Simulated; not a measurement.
Single-point calculation of MgO₂

- system: MgO₂ (3 atoms in the cell)
- method: DFT PBEsol, scalar-relativistic, plane waves, PAW, PAW set soft_1, no spin polarisation

The structure derives from a Materials Project entry. Figures and captions count atoms from 1; the log counts them from 0 in places.

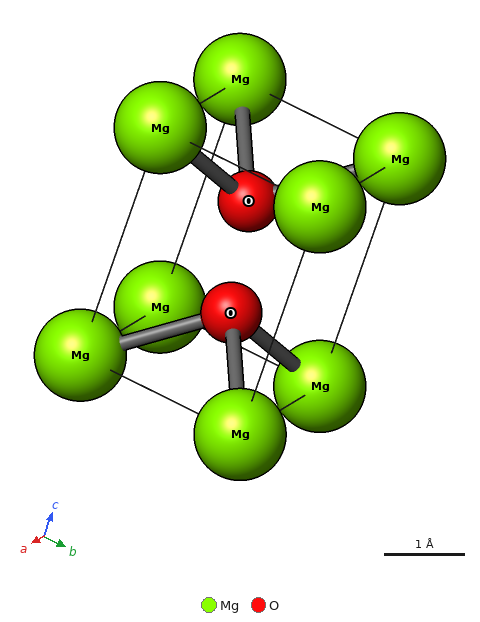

The structure (ball-and-stick view of the cell of the calculation, set on other vectors, seen at an oblique angle).

**The input**
```yaml
crystal:
  lattice:
    - [1.5562646599, 0.8985098203, 3.5778695914]
    - [-1.5562646599, 0.8985098203, 3.5778695914]
    - [0.0, -1.7970196407, 3.5778695914]
  atoms:
    - { symbol: Mg, position: [0.0, 0.0, 0.0] }
    - { symbol: O, position: [0.3957241118, 0.4626439634, 0.4291840376] }
    - { symbol: O, position: [0.6042758882, 0.5373560366, 0.5708159624] }
basis:
  ecutwfc: 520.0
kpoints:
  mp_grid: { grid: [12, 12, 12] }
hamiltonian:
  xc: pbesol
  pseudopotentials: { kind: paw, paw: { folder: soft_1 } }
scf:
  occupations: { method: gaussian, width: 0.05 }
output:
  forces: true
  stress: true
  eigenvalues: true
  write_density: true
  write_potential: true
  elf: true
  volumetric_format: npy
```

Machine: 1 thread of Arm Neoverse N1, 98 GiB of memory available, shared host.

Launched with:
```bash
dft run input.yaml --threads 1 --pin off --max-ram 2048MiB --backend cpu --events-out ev --progress --plain --runs-dir out
```

**What the program printed**
```
Warning: [file] the record states the generating functional pbe (its physics header spells it `PBE`), which answers neither for hamiltonian.xc's functional nor for the pbesol family's — results may be inconsistent (PPs are generated against a specific XC)
Warning: [file] the record states the generating functional pbe (its physics header spells it `PBE`), which answers neither for hamiltonian.xc's functional nor for the pbesol family's — results may be inconsistent (PPs are generated against a specific XC)
Engine: dft, aarch64-unknown-linux-gnu
Pseudopotentials: kind: paw
Pseudopotential: Mg, paw, valence charge 10, recommended cutoff 420 eV (normal), [file]
Pseudopotential: O, paw, valence charge 6, recommended cutoff 420 eV (normal), [file]
Functional definition: PBEsol
  exchange = pbesol_x
  correlation = pbesol_c
Crystal: 3 atoms, lattice volume = 30.018 Å³
Basis set: ecut = 520 eV, 787 PW (Γ), exchange–correlation on 60×60×60 points (8 copies of the dense FFT grid, shifted against one another)
Bands: 15, of which v1, the nominal top of the filled ones, is band 11 counted from 1 (10 counted from 0)
Symmetry: 2 space group operations
Space group: P-1 (ITA 2), of the structure as read, at distance tolerance 3.1e-5 Å
k-points: 868 of 1728
Non-local potential: Mg, projectors of the file, l = 0: 3, l = 1: 2, l = 2: 1
Non-local potential: O, projectors of the file, l = 0: 2, l = 1: 2, l = 2: 1
PAW form: soft (Blöchl's): semilocal exchange-correlation on the pseudo side does not see the compensation charge
PAW frozen core: Mg, regenerated for the run's functional, and the local potential with it (the file was generated under x = pbe(κ = 0.804, μ = 0.2195149727645171), c = pbe(β = 0.06672455060314922))
PAW frozen core: O, regenerated for the run's functional, and the local potential with it (the file was generated under x = pbe(κ = 0.804, μ = 0.2195149727645171), c = pbe(β = 0.06672455060314922))
PAW one-centre angular grid: Mg, 110 points (default); XC on 64 Gauss nodes
PAW one-centre angular grid: O, 110 points (default); XC on 64 Gauss nodes
Initial density: superposition of atomic densities (chi_scale 0.1, normalization cell, long waves kept (reshape's long-wave potential 0.01 eV rms))
Initial wavefunctions: pseudopotential atomic-orbital guess
Functional: x = pbesol(κ = 0.804, μ = 0.12345679012345678), c = pbesol(β = 0.046)
SCF iter   1: F=—  HF=-3034.902814 eV  |F-HF|=—  |Δ(HF+E_count)|=         —  Δρ=1.39e-1  dr2=3.63e0  ethr=3.10e-3  ⟨swp⟩=6.0  Hψ=77422  notcnv=0
preconditioner: auto → none  [insulator: Δε(μ)=1.960 eV  Ē_g=16.001 eV  σ=0.050 eV  W_gap=1.00  n_scr=8 (ndim 8)  ℏωp=25.4 eV  f_vac=0.000  D(μ)=0.00/eV (n_scr^D=0)  ε∞_Penn≈3.5]
SCF iter   2: F=—  HF=-3033.587484 eV  |F-HF|=—  |Δ(HF+E_count)|=    1.32e0  Δρ=5.40e-2  dr2=3.28e-1  ethr=3.10e-3  ⟨swp⟩=3.0  Hψ=34922  notcnv=0
SCF iter   3: F=—  HF=-3033.518956 eV  |F-HF|=—  |Δ(HF+E_count)|=   6.85e-2  Δρ=1.30e-2  dr2=1.67e-2  ethr=1.49e-3  ⟨swp⟩=3.1  Hψ=24397  notcnv=0  defer=4
SCF iter   4: F=—  HF=-3033.521256 eV  |F-HF|=—  |Δ(HF+E_count)|=   2.30e-3  Δρ=9.96e-4  dr2=1.85e-4  ethr=7.57e-5  ⟨swp⟩=2.0  Hψ=31736  notcnv=0
SCF iter   5: F=—  HF=-3033.521406 eV  |F-HF|=—  |Δ(HF+E_count)|=   1.50e-4  Δρ=2.53e-4  dr2=1.29e-5  ethr=8.39e-7  ⟨swp⟩=3.0  Hψ=23697  notcnv=0
SCF iter   6: F=—  HF=-3033.521422 eV  |F-HF|=—  |Δ(HF+E_count)|=   1.56e-5  Δρ=4.20e-5  dr2=2.14e-7  ethr=5.86e-8  ⟨swp⟩=2.0  Hψ=19092  notcnv=0
SCF iter   7: F=-3033.521422 eV  HF=-3033.521422 eV  |F-HF|=5.30e-10  |Δ(HF+E_count)|=   3.20e-8  Δρ=6.97e-6  dr2=1.05e-8  ethr=4.55e-10  ⟨swp⟩=10.0  Hψ=96746  notcnv=0
SCF 1 converged in 7 iterations: F = -3033.521422 eV  dr2 = 1.05e-8
  greatest PAW one-centre occupation: 1.000 electrons in one spin orbital (limit 2), on the Mg atom at site 0 (counted from 0), in its partial waves of l = 0
SCF converged after 7 iterations
Free energy (F): -3033.521422 eV
Harris-Foulkes:  -3033.521422 eV  (|F-HF|=5.30e-10)
Internal energy: -3033.521422 eV  (E = F + TS)
E sigma→0 (E₀):  -3033.521422 eV
Fermi energy:    7.290574 eV
--- Per-component energies (eV) ---
  E_band       = -348.114665
  E_kinetic    = 405.841145
  E_local      = -2196.113619  (includes V_loc(G=0)·N_el)
  E_nonlocal   = 300.874456
  E_hartree    = 741.416976
  E_xc         = -167.825129
  E_vxc        = -215.688279  (∫ρ·V_xc dr)
  E_paw        = -601.835365  (= ΣΔE_a)
  E_vpaw       = -125.860587  (= ΣTr[D̂ρ^β])
  E_aug_tail   = 0.000383  (compensation charges beyond the density's cutoff)
  E_ewald      = -1516.009708
  E_core_change = 0.129438  (= ΣΔE_core)
  E_smearing   = -0.000000  (= −TS)
  E_closure    = -0.000000  (closes the sum)
  Σ components = -3033.521422   (vs F -3033.521422, Δ=0.00e0)
--- Forces (eV/Å), atoms counted from 1 ---
  atom   1  Mg     0.00000000     0.00000000     0.00000000
  atom   2  O      0.85093835    -0.11069299     1.32034060
  atom   3  O     -0.85093835     0.11069299    -1.32034060
  max |Σ_I F_I| component: 0.00e0 eV/Å
--- Stress (GPa, compression-positive) ---
        5.194010      -4.799632       1.780153
       -4.799634       5.294769      -1.043196
        1.780152      -1.043195     -18.311033
  P = ⅓ Tr σ = -2.6074 GPa (-26.074 kbar)
--- Band table (eV; the first three rows and the last of 868) ---
  k-point 0: bands = ["-66.3725", "-33.3225", "-33.3163", "-33.3075", "-14.4407", "-8.2984", "-1.2308", "3.3974", "3.6209", "5.6213", "5.6910", "10.8019", "11.5707", "18.2568", "20.1217"]
  k-point 1: bands = ["-66.3723", "-33.3237", "-33.3180", "-33.3080", "-14.4005", "-8.3136", "-1.1754", "3.2328", "3.5210", "5.5789", "5.6343", "10.7617", "11.8968", "18.3233", "20.2050"]
  k-point 2: bands = ["-66.3716", "-33.3300", "-33.3210", "-33.3083", "-14.2885", "-8.3553", "-1.0229", "2.6806", "3.4016", "5.4127", "5.5559", "10.6788", "12.6945", "18.4767", "19.8997"]
  k-point 867: bands = ["-66.3724", "-33.3235", "-33.3181", "-33.3088", "-13.8685", "-9.9472", "1.5862", "2.9946", "3.0175", "6.1710", "6.5537", "8.0274", "12.1981", "15.8099", "21.2456"]
```

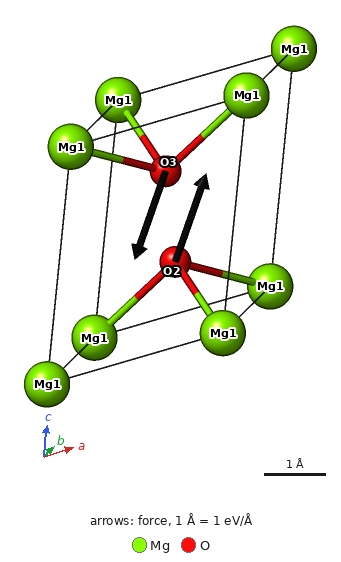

Forces on the atoms as black arrows (ball-and-stick view of the cell of the calculation, set on other vectors, seen slightly off an axis; atoms are numbered from 1 in the order of the input). The largest act on O2, O3 (1.57 eV/Å). The geometry is not a stationary point of this energy.

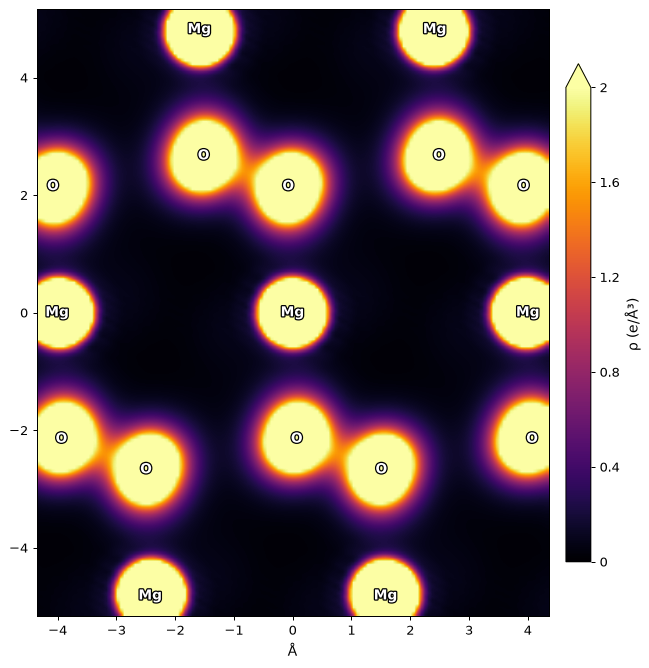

Valence charge density (pseudo) on the (11̄0) plane of the conventional cell. Mg–O (2.15 Å): ρ is about 0.31 e/Å³ halfway. Away from the nuclei the density in this plane falls to 0.03 e/Å³ at its lowest. The fields are those of the smooth PAW valence density.

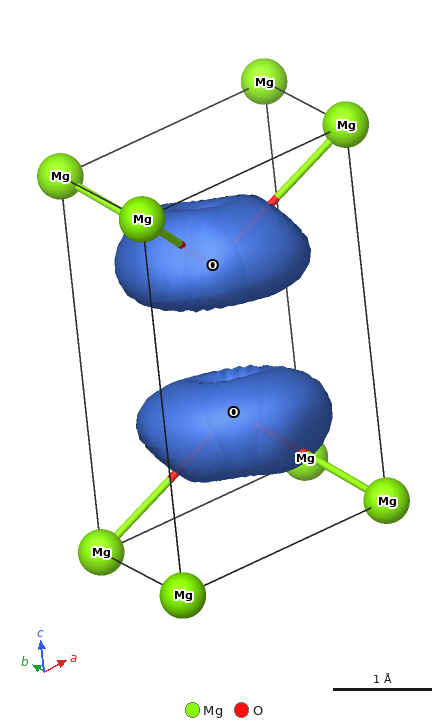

Isosurface of the electron localisation function at 0.7 (blue), seen slightly off an axis. Core shells and regions of very low density are left out. Sticks mark near contacts. The outline is the cell set on symmetry axes. Values along the shortest contacts: Mg–O (1.99 Å): the ELF is about 0.35 at the midpoint. Mg–O (2.07 Å): the ELF is about 0.35 at the midpoint.

**Results in brief**

| quantity | value |
| --- | --- |
| outcome | converged |
| space group (tolerance 0.01 Å) | P-1 (2) |
| electrons treated | 22 |
| free energy | −3033.5214 eV |
| Fermi energy | 7.291 eV |
| gap on the k-point mesh | 1.47 eV |
| pressure | −2.61 GPa |
| largest force (length of the vector) | 1.575 eV/Å |
| wall time | 65 s |
| peak memory | 0.65 GiB |

**Notes**

The program warns: the PAW datasets were made with another functional.
